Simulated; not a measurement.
# Charge state +2 of W_Ga in GaN (F-43m), part 2 of 2

How does the lattice of GaN (F-43m) respond to W_Ga at charge +2, and which states lie at the filling edge? The model is a cell of 54 host atoms with 1 Ga taken out and 1 W put in.

Plane-wave PAW DFT, r2SCAN; relaxation and single points of a defect supercell at fixed charge in a uniform background.

So far: The structure; Relaxing the atoms, r2SCAN.

## Step 2: Relaxing the atoms, r2SCAN (continued)

Level of this step: plane-wave PAW DFT, r2SCAN; relaxation of all atoms of a defect supercell at fixed charge in a uniform background; PAW set soft_1.

The steps of the relaxation:

```
step  energy less that of the first step (eV)  largest force component (eV/Å)
   1                                   0.0000                          2.0936
   2                                  -1.4347                          1.1196
   3                                  -1.7422                          0.7680
   4                                  -1.8206                          0.5491
   5                                  -1.8556                          0.0609
   6                                  -1.8556                          0.0600
   7                                  -1.8543                          0.1571
   8                                  -1.8583                          0.0445
   9                                  -1.8150                          0.4127
  10                                  -1.8570                          0.1384
  11                                  -1.8605                          0.0228
  12                                  -1.8602                          0.0491
  13                                  -1.8606                          0.0131
```

Relaxation steps 7, 9, 10, 12 were tried and not accepted.

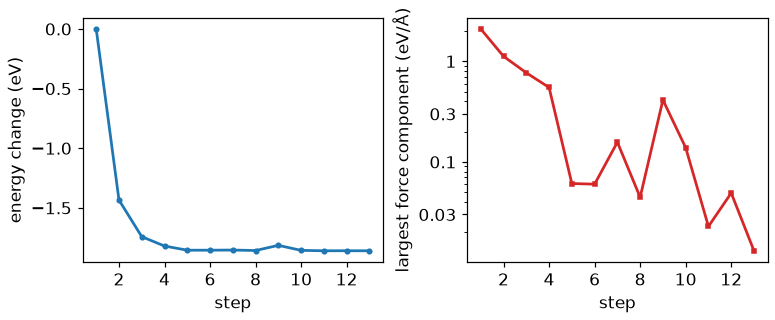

Energy and largest force along the relaxation.

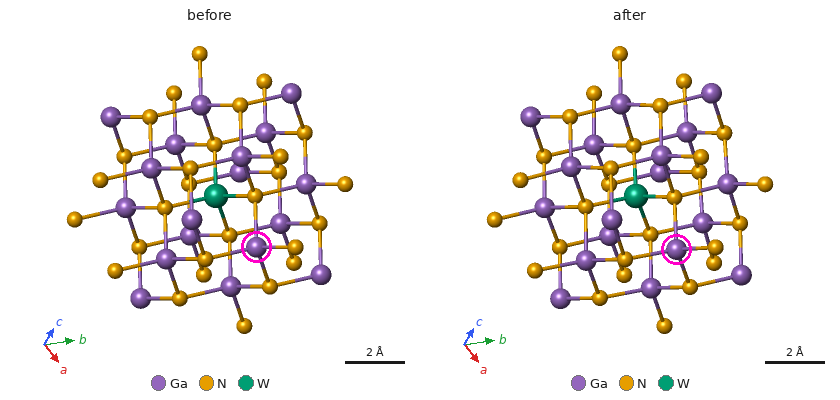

Before and after: the atoms that start within 5 Å of the centre. Ga53, which moves most, is ringed if it is among them.

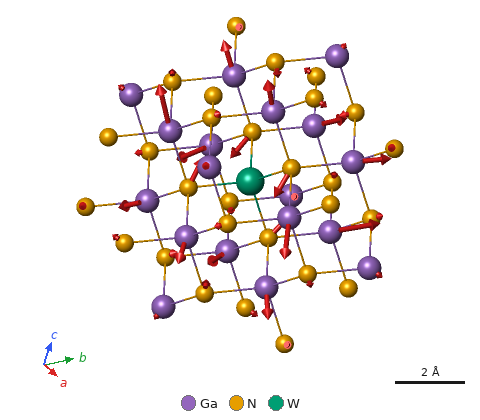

Displacements in the relaxation from the typed sites near the centre, exaggerated, the mean shift taken out; the longest in the cell stands for 0.08 Å.

The atoms that moved most (Å, from the sites as typed, ahead of the random displacement, the mean shift of all atoms taken out):

```
atom      dx      dy      dz  length
Ga53  -0.051   0.044   0.044   0.081
Ga17  -0.052  -0.043  -0.044   0.081
Ga21   0.051  -0.044   0.044   0.080
Ga25   0.051   0.044  -0.044   0.080
Ga31   0.034   0.036  -0.023   0.054
Ga23   0.033  -0.023   0.036   0.054
Ga47  -0.034   0.035   0.022   0.053
Ga13   0.033   0.023  -0.035   0.053
```

The largest force component ends at 0.0131 eV/Å, within the tolerance of 0.02 eV/Å. The energy fell by 1.86 eV, counted from the randomly displaced start.

Neighbours of W35 at the end:

```
atom  distance (Å)
 N36         1.926
 N18         1.927
 N30         1.927
 N34         1.928
Ga51         3.228
Ga23         3.228
 Ga5         3.229
Ga13         3.229
Ga47         3.229
Ga31         3.230
Ga29         3.230
Ga33         3.230
Ga53         3.242
Ga21         3.243
Ga25         3.243
Ga17         3.244
```

## Step 3: Single point on the relaxed structure

This run also reports how far each state near the gap is spread, and the spin density at the nuclei.

qp2_M1.point/input.yaml

```yaml
crystal:
  checkpoint: "../qp2_M1.relax.run"
  host: checkpoint
total_charge: 2
basis:
  ecutwfc: 500
  xc_grid: 2
hamiltonian:
  xc: r2scan
  pseudopotentials: { kind: paw, paw: { folder: soft_1 } }
kpoints:
  mp_grid: { grid: [2, 2, 2], shift: [0.5, 0.5, 0.5] }
magnetization:
  spin_polarized: true
  initial_magnetization: 1
  spin_locking: { lock_magnetization: hard }
scf:
  occupations: { method: fermi_dirac, width: 0.01 }
  max_iter: 100
output:
  forces: true
  eigenvalues: true
  charged_corrections:
    epsilon: 6.0
    static_epsilon: 10.56
    defect_position: [0.333333, 0.666667, 0.666667]
  eigenstates: { localisation: true }
  populations: true
  efg: {}
checkpoint:
  read: "../qp2_M1.relax.run"
  write: "../qp2_M1.point.run"
  compress: false
  write_wavefunctions: false
  write_every: 100000
```

Command:

```sh
dft run input.yaml --threads 4 --pin off --max-ram 15073MiB --backend cpu --events-out ev --progress --plain --runs-dir out
```

Numbers of over 12 decimals in the logs are rounded to 6 here.

The log of the run:

```text
[...]
crystal.checkpoint: the structure is that of <dir>, a `relax` run, at its step 13: its result, under r2scan at a charge of 2 e; 54 atoms read, 1 with a starting moment; crystal.structure_sha256 for this input is
W: output.efg is read without spin–orbit coupling, which moves field gradients at and beside such atoms by some per cent and up to a factor of two; PAW files take it under magnetization.noncollinear and magnetization.spin_orbit
[...]
Crystal: 54 atoms, lattice volume = 614.353 Å³
Basis set: ecut = 500 eV, 15593 PW (Γ), exchange–correlation on 144×144×144 points (8 copies of the dense FFT grid, shifted against one another)
Bands: 297, of which v1, the nominal top of the filled ones, is band 243 counted from 1 (242 counted from 0)
Symmetry: 1 space group operations
[...]
k-points: 4 of 8 (time reversal used)
[...]
Stability of the state it starts from, as read at its close in the collinear treatment: not read, because the mixer in use, unlike msr1, does not test its closes by its own steps (another_mixer); its run was given moments
Starting moments: Σ|m| = 1 μB on 1 of 54 sites; this step starts from the density that it was given
[...]
SCF iter   2: F=-119390.299138 eV  HF=-119390.299138 eV  |F-HF|=4.25e-9  |Δ(HF+E_count)|=   4.73e-9  Δρ=5.81e-7 (↑5.81e-7 ↓4.40e-7)  dr2=3.58e-9  dr2_τ=2.86e-11  dr2_m=1.00e-10  M=1.000 μB ∫|m|=1.129 μB  ethr=1.00e-12  ⟨swp⟩=2.0  Hψ=4348  notcnv=0
SCF 1 converged in 2 iterations: F = -119390.299138 eV  dr2 = 3.58e-9
[...]
this state was not tested for a lower state beside it, because the mixer in use, unlike msr1, does not test its closes by its own steps (another_mixer; see scf.mixing.algorithm and scf.lower_state_search)
SCF converged after 2 iterations
Magnetization: 1.0000 μB (243.0000 up, 242.0000 down)
Absolute magnetization: 1.1287 μB (∫|ρ↑−ρ↓|, with the PAW one-centre terms)
[...]
Per-site moments (μB) at R_I (Å): [(-3.6657936671544087e-6, 0.800746), (-4.277939555992179e-5, 0.798109), (-1.037599495345239e-5, 0.800500), [... 51 left out ...]
Free energy (F): -119390.299138 eV
[...]
Internal energy: -119390.299138 eV  (E = F + TS)
E sigma→0 (E₀):  -119390.299138 eV
Fermi energy:    11.704848 (↑ 11.704848, ↓ 10.946006) eV
[...]
--- Forces (eV/Å), atoms counted from 1 ---
  atom   1  Ga    -0.00036793     0.00008037    -0.00090882
  atom   2  N     -0.00349337     0.00071014     0.00003766
  [... 15 atoms left out ...]
  atom  18  N      0.00322297    -0.00640468    -0.00504916
  [... 10 atoms left out ...]
  atom  29  Ga     0.00012360    -0.00153598    -0.00569138
  atom  30  N      0.00176752     0.00435711    -0.01090915
  atom  31  Ga    -0.00718493     0.00008686     0.00106587
  [... 1 atom left out ...]
  atom  33  Ga     0.00517390     0.00035008    -0.00097294
  atom  34  N     -0.00361488    -0.00122822     0.00446684
  atom  35  W     -0.00218034    -0.00013502    -0.00375355
  atom  36  N      0.00275650     0.00800841     0.00973560
  [... 10 atoms left out ...]
  atom  47  Ga     0.00404003     0.00443730    -0.00177443
  [... 3 atoms left out ...]
  atom  51  Ga    -0.00233624     0.00219160     0.00468191
  [... 3 atoms left out ...]
  max |Σ_I F_I| component: 3.62e-3 eV/Å
--- PAW observables at the nuclei: V_zz in 10²¹ V/m², potentials from the cell's mean, atoms counted from 1 ---
  [... 34 lines on atoms farther from the defect left out ...]
  atom  18  N  V_zz =    +1.270977   η = 0.7958   by run symmetry: allowed
            electrostatic potential = -517.569541 V   contact ρ = 1413.290437 e/Å³   contact ρ_s (e/Å³): all electrons -0.015920, valence -0.008240
  [... 20 lines on atoms farther from the defect left out ...]
  atom  29  Ga V_zz =    +7.191879   η = 0.0278   by run symmetry: allowed
[...]
atom  30  N  V_zz =    +1.284060   η = 0.7610   by run symmetry: allowed
[...]
atom  31  Ga V_zz =    +7.287034   η = 0.0273   by run symmetry: allowed
[...]
atom  33  Ga V_zz =    +7.214499   η = 0.0229   by run symmetry: allowed
[...]
atom  34  N  V_zz =    +1.284484   η = 0.7639   by run symmetry: allowed
[...]
atom  35  W  V_zz =   -19.912708   η = 0.0084   by run symmetry: allowed
[...]
atom  36  N  V_zz =    +1.280462   η = 0.7588   by run symmetry: allowed
[...]
atom  47  Ga V_zz =    +7.207156   η = 0.0271   by run symmetry: allowed
[...]
atom  51  Ga V_zz =    +7.189140   η = 0.0236   by run symmetry: allowed
[...]
--- Charged-cell corrections in eV (Makov–Payne, q = +2.000 e, ε = 6.000 of the electrons, 10.560 with the ions) ---
[...]
E_corr1          = +1.630788  (monopole, q²α_M/2εL)
  F Makov-Payne    = n/a  (the rows are of the electrons' constant alone; dft place-levels tells what screens the charge)
[...]
--- Band table (eV; the first three rows and the last of 8) ---
[...]
[... further k-points left out ...]
--- Löwdin populations: 54 sites ---
  site symbol       q [e]    m [muB]
     0     Ga     12.1351    -0.0001
     1      N      5.7887    -0.0000
  [... 15 atoms left out ...]
    17      N      5.6999     0.0041
  [... 10 atoms left out ...]
    28     Ga     12.1507     0.0066
    29      N      5.7006     0.0050
    30     Ga     12.1511     0.0065
  [... 1 atom left out ...]
    32     Ga     12.1507     0.0066
    33      N      5.7007     0.0050
    34      W     12.5201     0.8063
    35      N      5.7003     0.0042
  [... 10 atoms left out ...]
    46     Ga     12.1517     0.0071
  [... 3 atoms left out ...]
    50     Ga     12.1518     0.0072
  [... 3 atoms left out ...]
  spilling = 0.001682 (of n_electrons = 485.000000)
```

It took 1.8 min on 4 threads of Arm Neoverse V2, shared host; peak memory 4.9 GiB; 6.9 min of CPU time.

States next to the filling edge at the first k-point, on the run's own zero (eigenstates.tsv). The participation number counts the atoms that a state is spread over, of 54; bands count from 0.

```
spin  band  energy (eV)  occupation  participation  largest share on  share
down   236        8.942        1.00           28.8               N22   0.05
down   237        8.972        1.00           27.0               N38   0.08
down   238        9.127        1.00           32.3               N38   0.06
down   239        9.133        1.00           33.0               N38   0.05
down   240        9.601        1.00           27.5               N40   0.06
down   241        9.604        1.00           27.9                N2   0.06
down   242       12.283        0.00            3.6               W35   0.51
down   243       12.520        0.00           52.7               W35   0.03
down   244       12.832        0.00            3.5               W35   0.52
down   245       13.507        0.00            8.4               W35   0.31
down   246       13.676        0.00            7.5               W35   0.33
  up   237        8.969        1.00           26.8               N38   0.08
  up   238        9.122        1.00           32.7               N38   0.05
  up   239        9.123        1.00           32.3               N38   0.06
  up   240        9.598        1.00           27.7                N2   0.06
  up   241        9.599        1.00           27.4               N44   0.06
  up   242       11.414        1.00            3.6               W35   0.50
  up   243       11.873        0.00            3.6               W35   0.51
  up   244       12.495        0.00           52.2               W35   0.04
  up   245       13.399        0.00            8.0               W35   0.31
  up   246       13.582        0.00            7.1               W35   0.34
  up   247       13.613        0.00            7.2               W35   0.33
```

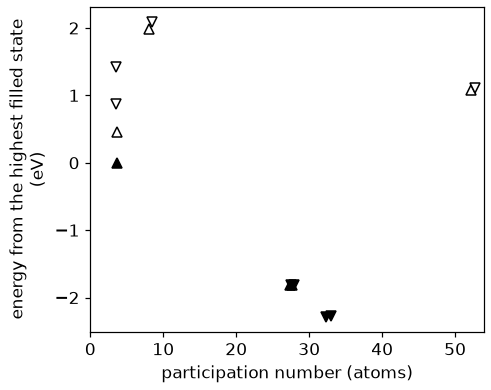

States next to the filling edge at the first k-point: energy against spread. Filled marks are occupied, open marks empty; triangles up and down are the spins.

Under r2SCAN at the first k-point of a 2×2×2 shifted mesh, the highest filled state is spin up, spread over 4 of 54 atoms, and the lowest empty one, 0.46 eV above it, is spin up, spread over 4 of 54 atoms.

Valence electrons by atom (Löwdin), nearest atoms first, with the excess over far atoms of the same element, which can also hold differences between inequivalent host sites (the log counts sites from 0):

```
atom  distance from the centre (Å)  electrons  excess
 W35                          0.01     12.520       -
 N30                          1.92      5.701  -0.085
 N36                          1.92      5.700  -0.085
 N34                          1.93      5.701  -0.085
 N18                          1.93      5.700  -0.086
Ga47                          3.22     12.152   0.016
Ga51                          3.23     12.152   0.016
Ga29                          3.23     12.151   0.015
```

The largest moments in the atoms' spheres: W35 0.37, N34 0.01, N30 0.01, N36 0.01, N18 0.01, Ga17 0.01 μB.

Contact couplings A = (2/3) μ0 ge μB gN μN ρs / (2S h), for each element's most abundant magnetic isotope:

```
atom  isotope  distance from the centre (Å)  contact spin density (e/Å³)  A (MHz)
Ga17     69Ga                          3.25                         1.05    167.9
Ga53     69Ga                          3.24                         1.03    163.4
Ga25     69Ga                          3.24                         1.02    162.1
Ga21     69Ga                          3.25                         1.02    162.1
 W35     183W                          0.01                        -2.93    -81.9
Ga51     69Ga                          3.23                        0.339     54.0
Ga47     69Ga                          3.22                        0.338     53.8
Ga13     69Ga                          3.23                        0.331     52.8
 Ga5     69Ga                          3.24                        0.330     52.5
Ga23     69Ga                          3.23                        0.303     48.3
```

From the caveats of place-levels on the r2SCAN run of this state at a 2×2×2 shifted mesh, each cut to its opening words:

- charge +2 (1 μB): it parts from the run at its places by a charge that spreads by about 1.7 Å along one vector (1.3 Å or more is wide), by its potential at epsilon 6, taken for [...]
- charge +2 (1 μB): its alignment with the host at atomic sites is doubtful: the mean over the far sites moves by -0.1789 eV from their farther parts to their nearer, more than [...]
- charge +2 (1 μB): flagged: stability check not made

## Step 4: Summary of results

```
charge                                                                 : +2
total moment                                                           : 1.00 μB, locked in the input
energy gained in the first finished relaxation of this state as set up : 1.86 eV, from the randomly displaced start
largest displacement from the ideal sites                              : 0.08 Å
neighbours of W35                                                      : N 1.93, N 1.93, N 1.93, N 1.93, Ga 3.23, Ga 3.23, Ga 3.23, Ga 3.23, Ga 3.23, Ga 3.23, Ga 3.23, Ga 3.23, Ga 3.24, Ga 3.24 Å
correction by place-levels, image charge and alignment (r2SCAN)        : 1.39 eV
move of W35 off its site                                               : 0.00 Å
highest filled state at the first k-point                              : spin up, spread over 4 of 54 atoms
lowest empty state at the first k-point                                : 0.46 eV above it, spin up, spread over 4 of 54 atoms
largest contact hyperfine coupling                                     : 168 MHz (69Ga, Ga17)
```

At charge +2 the cell relaxes by 1.86 eV from its start (a figure that depends in part on that start) in its first finished relaxation; after the last one (r2SCAN) atoms stand up to 0.08 Å from the ideal sites; at the first k-point the highest filled state is spread over 4 of 54 atoms and the lowest empty one lies 0.46 eV above it. place-levels (r2SCAN) holds charge +2 at 1 μB, and puts (+2/+1) at 1.40 eV above the valence top, with a gap of 2.17 eV. The energy fell by 1.861 eV from the randomly displaced start; against the sites as typed, Ga53 ends farthest off, by 0.08 Å, once the mean shift is taken out. Against a neutral run at the same places, place-levels reads the difference in charge as wide (1.66 Å where it is widest against the cell, wide from 1.35 Å); the carrier so read can be that of either run. What this leaves open: r2SCAN makes the gap too small and tends to spread out bound carriers; spin–orbit coupling, which can matter with heavy atoms, is left out.

[Logs are printed without paths, hosts, clocks, repeated set-up lines and the standing remarks that a program may print on its own settings, such as how far it seeks lower states.]

[Hosts, paths, dates, database ids (printed as entryN), source tags and the programs' standing remarks are cut or masked in the printed files.]

[A defect's name tells the site on which it was built; relaxed atoms can leave that site.]

[For some hosts the program warned that the k-mesh of the response run may be too coarse for force constants and the static dielectric constant; such warnings are not shown here.]
